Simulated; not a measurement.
# Neighbours in EuCd, shell by shell

EuCd (space group Pm3̄m, No. 221), a = 3.834 Å. The picture shows the structure after relaxing cell and atoms with PBEsol.

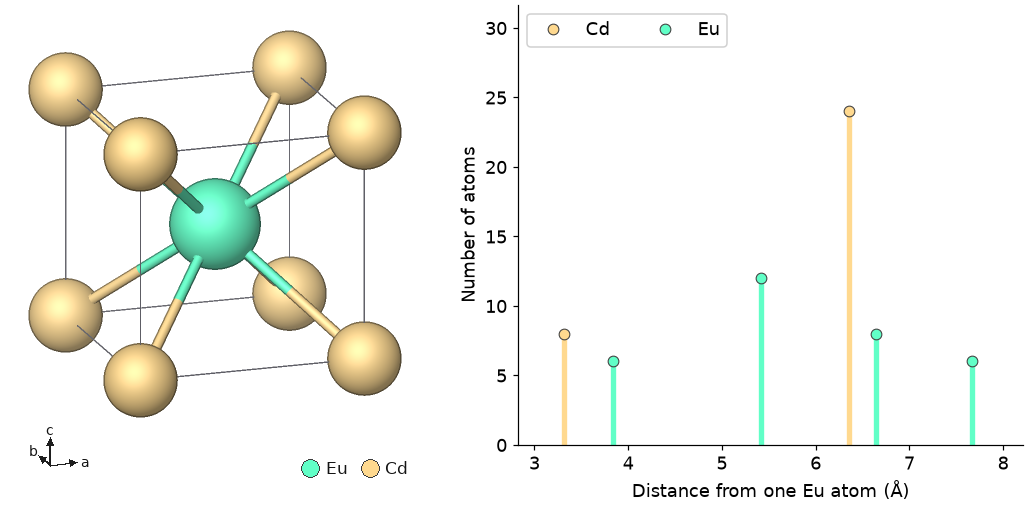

Counting outward from one Eu, the atoms come in shells: 8 Cd at 3.32 Å, 6 Eu at 3.83 Å, 12 Eu at 5.42 Å and 24 Cd at 6.36 Å. A pair distribution function has its peaks at these distances, each broadened by the atoms' motion. The nearest other Eu atoms lie 3.83 Å away, 1.15 times as far as the first shell.

| distance (Å) | element | atoms |
| --- | --- | --- |
| 3.320 | Cd | 8 |
| 3.834 | Eu | 6 |
| 5.422 | Eu | 12 |
| 6.358 | Cd | 24 |
| 6.641 | Eu | 8 |
| 7.668 | Eu | 6 |

Whether EuCd takes this structure at room conditions isn't tested here.

Run time: 5.4 s on 8 threads of Arm Neoverse V2, shared host (cell relaxation, PBEsol, spin-polarised, EuCd, 2 atoms, k-mesh 12×12×12, cutoff 420 eV).
